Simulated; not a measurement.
# C2H4BClO: a spread of methods and bases

Aim: run C2H4BClO under a spread of inputs, and see what each costs and gives.

Method: the settings change from run to run; program: unnamed code, Gaussian basis.

**1. The relaxed structure**

The geometry comes from an earlier relaxation with PBE0-D4 in a triple-zeta def2 set; it is a stationary point, not always the lowest conformer.

SMILES `OB1CC1Cl`, 9 atoms, charge 0, spin multiplicity 1.

Atoms are counted from 1 here; the program's logs count them from 0.

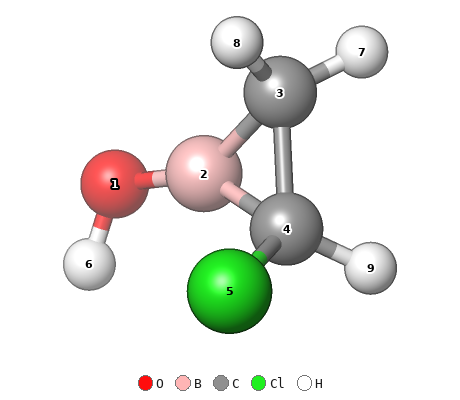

The geometry (oxygen red, boron pink, carbon grey, chlorine green, hydrogen white); atoms are numbered from 1 in the order of the file.

As a file:

```
O    -1.1738    0.8227   -1.4656
B    -0.4735    0.1675   -0.5377
C     0.5187   -0.9379   -0.2211
C     0.1218    0.1036    0.8681
Cl    1.3209    1.2894    1.3865
H    -1.5818    1.6300   -1.1368
H     0.2472   -1.9629    0.0116
H     1.5189   -0.8513   -0.6407
H    -0.4101   -0.3075    1.7187
```

**2. B3LYP/cc-pVTZ**

Set apart from the defaults: multiplicity 3, restricted open-shell orbitals, atoms shaken by 0.08 Å, D3(BJ) dispersion, the search for lower states set to full.

The input, in.yaml:

```yaml
crystal:
  periodic: [false, false, false]
  atoms:
    - {symbol: O, position_ang: [-1.178751, 0.891078, -1.398613]}
    - {symbol: B, position_ang: [-0.379255, 0.347987, -0.583775]}
    - {symbol: C, position_ang: [0.556447, -0.936766, -0.282841]}
    - {symbol: C, position_ang: [0.227082, 0.229671, 0.930196]}
    - {symbol: Cl, position_ang: [1.343980, 1.143657, 1.522384]}
    - {symbol: H, position_ang: [-1.544249, 1.666652, -1.116980]}
    - {symbol: H, position_ang: [0.316096, -2.039699, -0.093839]}
    - {symbol: H, position_ang: [1.533681, -0.741385, -0.627319]}
    - {symbol: H, position_ang: [-0.349513, -0.388932, 1.792427]}
basis:
  gaussian: {orbitals: cc-pVTZ}
magnetization: {spin_polarized: false, initial_magnetization: 2}
hamiltonian: {xc: {name: B3LYP}, dispersion: d3bj}
scf: {lower_state_search: full}
```

Started as:

```
$ dft run in.yaml --threads 2 --pin off --events-out ev --progress --plain --max-ram 4352MiB
```

The program printed:

```text
Functional definition: B3LYP
  name "B3LYP"
  cite "Stephens, Devlin, Chabalowski & Frisch, J. Phys. Chem. 98, 11623 (1994) doi:10.1021/j100096a001"
  cite "Becke, Phys. Rev. A 38, 3098 (1988) doi:10.1103/PhysRevA.38.3098"
  cite "Lee, Yang & Parr, Phys. Rev. B 37, 785 (1988) doi:10.1103/PhysRevB.37.785"
  cite "Vosko, Wilk & Nusair, Can. J. Phys. 58, 1200 (1980) doi:10.1139/p80-159"
  parameter a0 = 0.2
  parameter ax = 0.72
  parameter ac = 0.81
  exchange = (1 - a0 - ax)*slater_x + ax*b88_x + a0*exact_x
  correlation = (1 - ac)*vwn_rpa_c + ac*lyp_c
1235 factors; their error is unknown
mean field evaluation 1: about -17367.4914 eV, gradient 7.9e1 eV
mean field evaluation 2: about -17321.8284 eV, gradient 1.4e2 eV
mean field evaluation 4: about -17380.8010 eV, gradient 2.1e1 eV
mean field evaluation 8: about -17382.2963 eV, gradient 5.7e-1 eV
mean field evaluation 16: about -17382.3442 eV, gradient 5.3e-3 eV
mean field evaluation 32: about -17369.1739 eV, gradient 6.7e1 eV
mean field evaluation 64: about -17377.2476 eV, gradient 7.5e0 eV
mean field evaluation 96: about -17208.5682 eV, gradient 1.5e2 eV
mean field evaluation 128: about -17135.4467 eV, gradient 2.7e2 eV
mean field evaluation 160: about -17116.5480 eV, gradient 2.8e2 eV
mean field evaluation 192: about -17183.2268 eV, gradient 2.6e2 eV
mean field evaluation 224: about -17375.2559 eV, gradient 4.8e1 eV
mean field evaluation 256: about -17382.2958 eV, gradient 1.5e-1 eV
mean field evaluation 288: about -17382.3442 eV, gradient 8.0e-4 eV
mean field -17382.34420622 eV, -638.7893674025 hartree, gradient 3.0e-5 eV, S^2 2.000000; 9 other end points of the search recorded, 0 dependent functions left out
reference -17382.34446778 eV, -638.7893770145 hartree; 24, 22 occupied and 186, 188 virtual orbitals, 1235 factors
Total energy: -17382.65706766 eV, -638.8008648483 hartree
```

Run time: 61 s. Hardware: 2 threads of Arm Neoverse V1, shared host; peak memory 0.8 GiB.

**3. RPBE/aug-pcseg-2**

This run has charge +1, multiplicity 2, restricted open-shell orbitals.

The input, in.yaml:

```yaml
crystal:
  periodic: [false, false, false]
  atoms:
    - {symbol: O, position_ang: [-1.173783, 0.822709, -1.465586]}
    - {symbol: B, position_ang: [-0.473452, 0.167532, -0.537750]}
    - {symbol: C, position_ang: [0.518695, -0.937932, -0.221098]}
    - {symbol: C, position_ang: [0.121828, 0.103616, 0.868060]}
    - {symbol: Cl, position_ang: [1.320860, 1.289435, 1.386507]}
    - {symbol: H, position_ang: [-1.581815, 1.629998, -1.136803]}
    - {symbol: H, position_ang: [0.247235, -1.962919, 0.011558]}
    - {symbol: H, position_ang: [1.518887, -0.851262, -0.640688]}
    - {symbol: H, position_ang: [-0.410054, -0.307476, 1.718701]}
basis:
  gaussian: {orbitals: aug-pcseg-2}
total_charge: 1
magnetization: {spin_polarized: false, initial_magnetization: 1}
hamiltonian: {xc: {name: RPBE}}
```

Launched as before.

The program printed, cut to the lines that bear on the results:

```text
Functional definition: RPBE
  name "RPBE"
  cite "Hammer, Hansen & Nørskov, Phys. Rev. B 59, 7413 (1999) doi:10.1103/PhysRevB.59.7413"
  cite "Perdew, Burke & Ernzerhof, Phys. Rev. Lett. 77, 3865 (1996) doi:10.1103/PhysRevLett.77.3865"
[...]
1362 factors; their error is unknown
[...]
mean field -17377.75786299 eV, -638.6208223975 hartree, gradient 1.6e-5 eV, S^2 0.750000; 6 other end points of the search recorded, 0 dependent functions left out
reference -17377.75791775 eV, -638.6208244099 hartree; 23, 22 occupied and 303, 304 virtual orbitals, 1362 factors
Total energy: -17377.75791775 eV, -638.6208244099 hartree
```

Wall time 33 s (2 threads of Arm Neoverse V1, shared host); peak memory 0.92 GiB.

**4. r2SCAN50/6-31G***

Options: unrestricted orbitals, D3(BJ) dispersion, high accuracy.

Changes to in.yaml since step 3:

```diff
@@ -13,5 +13,5 @@
 basis:
-  gaussian: {orbitals: aug-pcseg-2}
-total_charge: 1
-magnetization: {spin_polarized: false, initial_magnetization: 1}
-hamiltonian: {xc: {name: RPBE}}
+  gaussian: {orbitals: "6-31G*"}
+magnetization: {spin_polarized: true, initial_magnetization: 0}
+hamiltonian: {xc: {name: r2SCAN50}, dispersion: d3bj}
+accuracy: high
```

Same command.

The program printed, cut to the lines that bear on the results:

```text
Warning: the engine holds no damping parameters fitted to this dispersion correction and functional, so the run takes those fitted to r2scan50 beside the three-body term, which d3bj leaves out (hamiltonian.dispersion, under Limitations)
Functional definition: r2SCAN50
  name "r2SCAN50"
  cite "Bursch, Neugebauer, Ehlert & Grimme, J. Chem. Phys. 156, 134105 (2022) doi:10.1063/5.0086040"
  cite "Furness, Kaplan, Ning, Perdew & Sun, J. Phys. Chem. Lett. 11, 8208 (2020) doi:10.1021/acs.jpclett.0c02405"
  cite "Furness, Kaplan, Ning, Perdew & Sun, J. Phys. Chem. Lett. 11, 9248 (2020) doi:10.1021/acs.jpclett.0c03077"
  parent r2scan
[...]
1948 factors; integrals over basis functions are off by at most 4.0e-9 eV
[...]
mean field -17379.81029075 eV, -638.6962477266 hartree, gradient 7.9e-8 eV, S^2 0.000000; 0 other end points of the search recorded, 0 dependent functions left out
reference -17379.81029139 eV, -638.6962477502 hartree; 23, 23 occupied and 64, 64 virtual orbitals, 1948 factors
Total energy: -17379.87333386 eV, -638.6985645181 hartree
```

Wall time 14 s (2 threads of Arm Neoverse V1, shared host); peak memory 0.57 GiB.

⟨S²⟩ 0.000.

**5. r2SCAN50/def2-SVPD**

Set apart from the defaults: charge +1, multiplicity 2.

Changes to in.yaml since step 4:

```diff
@@ -13,5 +13,5 @@
 basis:
-  gaussian: {orbitals: "6-31G*"}
-magnetization: {spin_polarized: true, initial_magnetization: 0}
-hamiltonian: {xc: {name: r2SCAN50}, dispersion: d3bj}
-accuracy: high
+  gaussian: {orbitals: def2-SVPD}
+total_charge: 1
+magnetization: {spin_polarized: true, initial_magnetization: 1}
+hamiltonian: {xc: {name: r2SCAN50}}
```

The command is unchanged.

The program printed, cut to the lines that bear on the results:

```text
Functional definition: r2SCAN50
  name "r2SCAN50"
  cite "Bursch, Neugebauer, Ehlert & Grimme, J. Chem. Phys. 156, 134105 (2022) doi:10.1063/5.0086040"
  cite "Furness, Kaplan, Ning, Perdew & Sun, J. Phys. Chem. Lett. 11, 8208 (2020) doi:10.1021/acs.jpclett.0c02405"
  cite "Furness, Kaplan, Ning, Perdew & Sun, J. Phys. Chem. Lett. 11, 9248 (2020) doi:10.1021/acs.jpclett.0c03077"
  parent r2scan
[...]
1333 factors; their error is unknown
[...]
mean field -17363.73311571 eV, -638.1054224411 hartree, gradient 4.7e-5 eV, S^2 0.759658; 2 other end points of the search recorded, 0 dependent functions left out
reference -17363.73313599 eV, -638.1054231866 hartree; 23, 22 occupied and 119, 120 virtual orbitals, 1333 factors
Total energy: -17363.73313599 eV, -638.1054231866 hartree
```

Wall time 18 s (2 threads of Arm Neoverse V1, shared host).

⟨S²⟩ 0.760.

**6. PBE-QIDH/ANO-RCC-VTZP**

Options: relativity set to scalar, the search for lower states set to light.

Changes to in.yaml since step 5:

```diff
@@ -13,5 +13,5 @@
 basis:
-  gaussian: {orbitals: def2-SVPD}
-total_charge: 1
-magnetization: {spin_polarized: true, initial_magnetization: 1}
-hamiltonian: {xc: {name: r2SCAN50}}
+  gaussian: {orbitals: ANO-RCC-VTZP}
+hamiltonian: {xc: {name: PBE-QIDH}, pseudopotentials: {relativity: scalar}}
+scf: {lower_state_search: light}
+output: {forces: true}
```

Launched as before.

The program printed, cut to the lines that bear on the results:

```text
Functional definition: PBE-QIDH
  name "PBE-QIDH"
  cite "Brémond, Sancho-García, Pérez-Jiménez & Adamo, J. Chem. Phys. 141, 031101 (2014) doi:10.1063/1.4890314"
  cite "Perdew, Burke & Ernzerhof, Phys. Rev. Lett. 77, 3865 (1996) doi:10.1103/PhysRevLett.77.3865"
[...]
1243 factors; integrals over basis functions are off by at most 1.1e-3 eV
[...]
mean field -17407.31412037 eV, -639.7069948221 hartree, gradient 5.2e-6 eV, S^2 0.000000; 0 other end points of the search recorded, 0 dependent functions left out
9 core orbitals not correlated: weight in the atoms' cores, before any rotation towards them, 1.000 or more for the frozen orbitals, at most 0.000 for the correlated occupied ones
reference -17407.31413956 eV, -639.7069955274 hartree; 14, 14 occupied and 187, 187 virtual orbitals, 1243 factors
second order -26.20770237 eV of doubles, -0.00000000 eV of singles
[...]
Total energy: -17416.05004035 eV, -640.0280339601 hartree
Relativity: scalar
Atom 0 at    -1.173783     0.822709    -1.465586 Å, force    -0.054188     0.192082     0.232384 eV/Å
Atom 1 at    -0.473452     0.167532    -0.537750 Å, force    -0.045551     0.068178    -0.068638 eV/Å
Atom 2 at     0.518695    -0.937932    -0.221098 Å, force     0.106448    -0.110541    -0.015738 eV/Å
Atom 3 at     0.121828     0.103616     0.868060 Å, force    -0.033058    -0.001707     0.127309 eV/Å
Atom 4 at     1.320860     1.289435     1.386507 Å, force    -0.097163    -0.123798    -0.067990 eV/Å
Atom 5 at    -1.581815     1.629998    -1.136803 Å, force     0.162384    -0.304842    -0.099430 eV/Å
Atom 6 at     0.247235    -1.962919     0.011558 Å, force     0.028940     0.197435    -0.031025 eV/Å
Atom 7 at     1.518887    -0.851262    -0.640688 Å, force    -0.174369     0.012798     0.087693 eV/Å
Atom 8 at    -0.410054    -0.307476     1.718701 Å, force     0.106558     0.070393    -0.164565 eV/Å
Dipole moment:    -0.367102    -0.055438    -0.029656 e Å
```

Wall time 41 s (2 threads of Arm Neoverse V1, shared host); peak memory 0.76 GiB.

Largest force 0.359 eV/Å, dipole 1.79 D.

**7. LC-wPBE/cc-pVDZ**

Changes to in.yaml since step 6:

```diff
@@ -13,5 +13,3 @@
 basis:
-  gaussian: {orbitals: ANO-RCC-VTZP}
-hamiltonian: {xc: {name: PBE-QIDH}, pseudopotentials: {relativity: scalar}}
-scf: {lower_state_search: light}
-output: {forces: true}
+  gaussian: {orbitals: cc-pVDZ}
+hamiltonian: {xc: {name: LC-wPBE}}
```

Launched as before.

The program printed, cut to the lines that bear on the results:

```text
Functional definition: LC-wPBE
  name "LC-wPBE"
  cite "Vydrov & Scuseria, J. Chem. Phys. 125, 234109 (2006) doi:10.1063/1.2409292"
  cite "Heyd & Scuseria, J. Chem. Phys. 120, 7274 (2004) doi:10.1063/1.1668634"
  cite "Ernzerhof & Perdew, J. Chem. Phys. 109, 3313 (1998) doi:10.1063/1.476928"
  cite "Perdew, Burke & Ernzerhof, Phys. Rev. Lett. 77, 3865 (1996) doi:10.1103/PhysRevLett.77.3865"
  parent pbe
[...]
1145 factors; their error is unknown
340 factors; integrals over basis functions are off by at most 1.9e-5 eV
[...]
mean field -17378.88457493 eV, -638.6622282977 hartree, gradient 5.3e-5 eV, S^2 0.000000; 0 other end points of the search recorded, 0 dependent functions left out
reference -17378.88457494 eV, -638.6622282979 hartree; 23, 23 occupied and 71, 71 virtual orbitals, 1145 factors
Total energy: -17378.88457494 eV, -638.6622282979 hartree
```

Run time: 1.7 s. Hardware: 2 threads of Arm Neoverse V1, shared host.

**8. PBE0-DH/def2-SVPD**

Changes to in.yaml since step 7:

```diff
@@ -13,3 +13,3 @@
 basis:
-  gaussian: {orbitals: cc-pVDZ}
-hamiltonian: {xc: {name: LC-wPBE}}
+  gaussian: {orbitals: def2-SVPD}
+hamiltonian: {xc: {name: PBE0-DH}}
```

Launched as before.

The program printed, cut to the lines that bear on the results:

```text
Functional definition: PBE0-DH
  name "PBE0-DH"
  cite "Brémond & Adamo, J. Chem. Phys. 135, 024106 (2011) doi:10.1063/1.3604569"
  cite "Perdew, Burke & Ernzerhof, Phys. Rev. Lett. 77, 3865 (1996) doi:10.1103/PhysRevLett.77.3865"
[...]
1385 factors; integrals over basis functions are off by at most 8.8e-4 eV
[...]
mean field -17364.53697556 eV, -638.1349637460 hartree, gradient 2.3e-6 eV, S^2 0.000000; 0 other end points of the search recorded, 0 dependent functions left out
9 core orbitals not correlated: weight in the atoms' cores, before any rotation towards them, 1.000 or more for the frozen orbitals, at most 0.000 for the correlated occupied ones
reference -17364.53700239 eV, -638.1349647320 hartree; 14, 14 occupied and 119, 119 virtual orbitals, 1385 factors
second order -23.70709277 eV of doubles, -0.00000000 eV of singles
Total energy: -17367.50038899 eV, -638.2438671807 hartree
```

Wall time 5 s (2 threads of Arm Neoverse V1, shared host).

**9. revPBE/aug-cc-pVDZ**

Options: a grid of angular degree 47, high accuracy.

Changes to in.yaml since step 8:

```diff
@@ -13,3 +13,4 @@
 basis:
-  gaussian: {orbitals: def2-SVPD}
-hamiltonian: {xc: {name: PBE0-DH}}
+  gaussian: {orbitals: aug-cc-pVDZ, final_grid: {core_spheres: 20, valence_spheres: 16, degree: 47}}
+hamiltonian: {xc: {name: revPBE}}
+accuracy: high
```

Launched as before.

The program printed:

```text
Functional definition: revPBE
  name "revPBE"
  cite "Zhang & Yang, Phys. Rev. Lett. 80, 890 (1998) doi:10.1103/PhysRevLett.80.890"
  cite "Perdew, Burke & Ernzerhof, Phys. Rev. Lett. 77, 3865 (1996) doi:10.1103/PhysRevLett.77.3865"
  parameter kappa = 1.245
  parameter beta = 0.06672455060314922
  exchange = pbe_x(kappa = kappa, mu = beta*pi^2/3)
  correlation = pbe_c(beta = beta)
3006 factors; integrals over basis functions are off by at most 3.5e-9 eV
mean field evaluation 1: about -17364.7960 eV, gradient 8.7e1 eV
mean field evaluation 2: about -17251.8093 eV, gradient 1.9e2 eV
mean field evaluation 4: about -17380.8221 eV, gradient 2.6e1 eV
mean field evaluation 8: about -17382.2592 eV, gradient 6.5e-1 eV
mean field evaluation 16: about -17382.2559 eV, gradient 1.2e-4 eV
mean field -17382.25590826 eV, -638.7861225122 hartree, gradient 5.6e-8 eV, S^2 0.000000; 0 other end points of the search recorded, 0 dependent functions left out
reference -17382.25591763 eV, -638.7861228567 hartree; 23, 23 occupied and 132, 132 virtual orbitals, 3006 factors
Total energy: -17382.25591763 eV, -638.7861228567 hartree
```

It took 10 s on 2 threads of Arm Neoverse V1, shared host; peak memory 0.6 GiB.

**10. wB97M-V/def2-mTZVPP**

Changes to in.yaml since step 9:

```diff
@@ -13,4 +13,3 @@
 basis:
-  gaussian: {orbitals: aug-cc-pVDZ, final_grid: {core_spheres: 20, valence_spheres: 16, degree: 47}}
-hamiltonian: {xc: {name: revPBE}}
-accuracy: high
+  gaussian: {orbitals: def2-mTZVPP}
+hamiltonian: {xc: {name: wB97M-V}}
```

Same command.

The program printed, cut to the lines that bear on the results:

```text
Functional definition: wB97M-V
  name "wB97M-V"
  cite "Mardirossian & Head-Gordon, J. Chem. Phys. 144, 214110 (2016) doi:10.1063/1.4952647"
  cite "Becke, J. Chem. Phys. 107, 8554 (1997) doi:10.1063/1.475007"
  cite "Vydrov & Van Voorhis, J. Chem. Phys. 133, 244103 (2010) doi:10.1063/1.3521275"
  # Of w^i u^j: cxij and so on, Table III.
[...]
  gx(w, u) = 1 - cx + cx01*u + cx10*w
  gss(w, u) = css00 + css04*u^4 + css10*w + css20*w^2 + css43*w^4*u^3
  gos(w, u) = cos00 + cos10*w + (cos20 + cos21*u)*w^2 + (cos60 + cos61*u)*w^6
[...]
      + integral(e_c_pw_mod_opposite_spin*gos(b97_w_opposite, b97_u_opposite)) + vv10(b, c)
1187 factors; their error is unknown
279 factors; integrals over basis functions are off by at most 1.1e-5 eV
[...]
mean field -17384.69445542 eV, -638.8757374677 hartree, gradient 7.9e-6 eV, S^2 0.000000; 0 other end points of the search recorded, 0 dependent functions left out
reference -17384.69449836 eV, -638.8757390457 hartree; 23, 23 occupied and 105, 105 virtual orbitals, 1187 factors
Total energy: -17384.69449836 eV, -638.8757390457 hartree
```

Run time: 8.5 s. Hardware: 2 threads of Arm Neoverse V1, shared host.

**11. The runs in one table**

```
                level  charge  multiplicity  geometry  functions  energy (eV)   time
        B3LYP/cc-pVTZ       0             3    shaken        210   -17382.657   61 s
     RPBE/aug-pcseg-2       1             2   relaxed        326   -17377.758   33 s
      r2SCAN50/6-31G*       0             1   relaxed         87   -17379.873   14 s
   r2SCAN50/def2-SVPD       1             2   relaxed        142   -17363.733   18 s
PBE-QIDH/ANO-RCC-VTZP       0             1   relaxed        210   -17416.050   41 s
      LC-wPBE/cc-pVDZ       0             1   relaxed         94   -17378.885  1.7 s
    PBE0-DH/def2-SVPD       0             1   relaxed        142   -17367.500    5 s
   revPBE/aug-cc-pVDZ       0             1   relaxed        155   -17382.256   10 s
  wB97M-V/def2-mTZVPP       0             1   relaxed        128   -17384.694  8.5 s
```

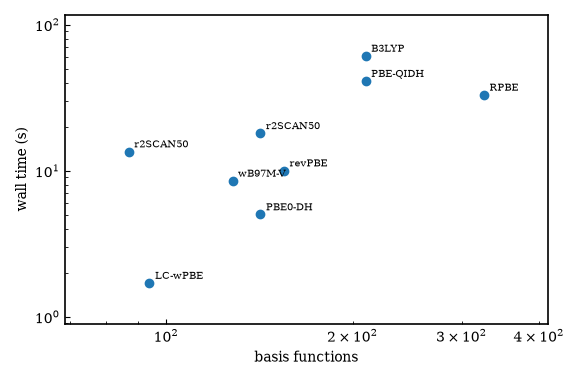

Wall time against the number of basis functions (shared host).

**12. Summary of results**

| quantity | value |
| --- | --- |
| runs | 9 |
| quickest | LC-wPBE/cc-pVDZ, 1.7 s |
| slowest | B3LYP/cc-pVTZ, 61 s |
| spread of total energies, same state and geometry | 48.5 eV |

What this shows: Run time spans a factor of 36, from LC-wPBE/cc-pVDZ to B3LYP/cc-pVTZ. The jobs differ in tasks and options as well as level. The totals spread over 49 eV; they can't be compared across methods or bases. Some of these runs are scalar-relativistic and others not, which shifts the totals of all-electron atoms past neon by eV; core potentials, where a basis has them, take the core out of the total altogether. At the PBE0-D4/def2-TZVP geometry and in the same state, runs without warnings or point charges leave forces up to 0.36 eV/Å (PBE-QIDH/ANO-RCC-VTZP).
